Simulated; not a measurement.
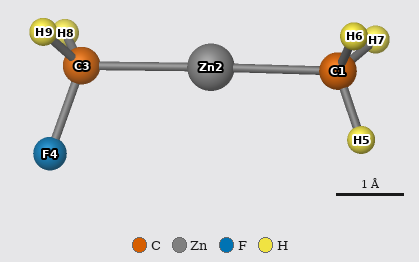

**Figure 1.** The structure as given in the input (ball-and-stick view, seen at a tilt; atoms are numbered from 1 in the order of the input). Sticks mark near contacts.

Single-point calculation of C$_{2}$H$_{5}$FZn

C$_{2}$H$_{5}$FZn, SMILES [CH3][Zn][CH2]F, computed with RKS B2PLYP (frozen core with 3s3p of Cu, Zn)/def2-TZVPP.

The geometry comes from this level: PBE0-D4/def2-TZVP.

**Input file**
```yaml
crystal:
  periodic: [false, false, false]
  atoms:
    - {symbol: C, position_ang: [-0.616732, 1.539701, -1.050127]}
    - {symbol: Zn, position_ang: [-0.025257, 0.039456, 0.025964]}
    - {symbol: C, position_ang: [0.592087, -1.499401, 1.093389]}
    - {symbol: F, position_ang: [1.348350, -2.356274, 0.277102]}
    - {symbol: H, position_ang: [-0.243606, 1.455211, -2.074001]}
    - {symbol: H, position_ang: [-0.255495, 2.485194, -0.637555]}
    - {symbol: H, position_ang: [-1.707918, 1.586169, -1.092653]}
    - {symbol: H, position_ang: [-0.232827, -2.089863, 1.506556]}
    - {symbol: H, position_ang: [1.229897, -1.206392, 1.934325]}
basis:
  gaussian: {orbitals: def2-TZVPP}
hamiltonian: {xc: {name: B2PLYP}}
correlation: {frozen_orbitals: {C: 1, F: 1, H: 0, Zn: 9}}
```

Run on 4 threads of Intel Xeon, 163 GiB of memory available, shared host.

Launched with:
```bash
dft run in.yaml --threads 4 --pin off --events-out ev --progress --plain --max-ram 10444MiB
```

**The program's output**
```
Functional definition: B2PLYP
  name "B2PLYP"
  cite "Grimme, J. Chem. Phys. 124, 034108 (2006) doi:10.1063/1.2148954"
  cite "Becke, Phys. Rev. A 38, 3098 (1988) doi:10.1103/PhysRevA.38.3098"
  cite "Lee, Yang & Parr, Phys. Rev. B 37, 785 (1988) doi:10.1103/PhysRevB.37.785"
  parameter a = 0.53
  parameter c = 0.27
  exchange = (1 - a)*b88_x + a*exact_x
  correlation = (1 - c)*lyp_c + c*(mp2_os + mp2_ss)
1414 factors; integrals over basis functions are off by at most 1.2e-3 eV
mean field evaluation 1: about -53266.9351 eV, gradient 5.4e1 eV
mean field evaluation 2: about -53267.0923 eV, gradient 5.4e1 eV
mean field evaluation 4: about -53272.6554 eV, gradient 1.3e1 eV
mean field evaluation 8: about -53272.7845 eV, gradient 9.0e-1 eV
mean field evaluation 16: about -53272.7856 eV, gradient 2.2e-4 eV
mean field -53272.78563087 eV, -1957.7387623433 hartree, gradient 3.8e-6 eV, S^2 0.000000; 0 other end points of the search recorded, 0 dependent functions left out
12 core orbitals not correlated: weight in the atoms' cores, before any rotation towards them, 1.000 or more for the frozen orbitals, at most 0.000 for the correlated occupied ones
reference -53272.78580050 eV, -1957.7387685771 hartree; 16, 16 occupied and 199, 199 virtual orbitals, 1414 factors
second order -36.19883896 eV of doubles, -0.00000000 eV of singles
Total energy: -53282.55948702 eV, -1958.0979449318 hartree
```

**Summary**

| quantity | value |
| --- | --- |
| outcome | converged |
| total energy | −53282.5595 eV |
| mean-field energy | −53272.7858 eV |
| SCF solution under orbital rotations | stable |
| wall time | 3.3 s (CPU time 12 s) |
| peak memory | 0.53 GiB |
